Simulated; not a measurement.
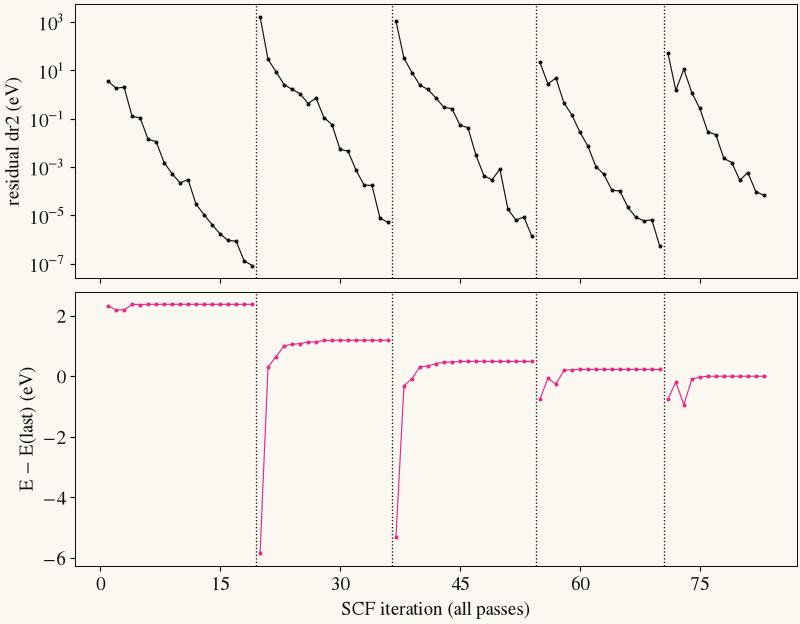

The plot shows the SCF iterations of a calculation: density residual dr2, Harris–Foulkes energy less its last value. Each stretch between dotted lines is the SCF of one geometry step of a relaxation. The starting density is a sum of atomic densities corrected by a trained network.

System: Ti3Te8Mo4 (interface cell, 60 atoms in the cell).
Method: DFT PBE, scalar-relativistic, plane waves, PAW; cutoff 420 eV, 6×5×1 k-mesh, Gaussian smearing of 0.1 eV.

**How did this run end?**

It did not finish: the time limit cut it off after 83 iterations in all. There are 5 passes, of 19, 17, 18, 16 and 13 iterations. In pass 5, the residual is still falling at the last step (down to 7 × 10⁻⁵).

Cost: a run of the PBE cell relaxation behind this was stopped at its time limit after 81 min of wall time on 8 threads of Intel Xeon Platinum 8488C (Sapphire Rapids). Shared host; development build.
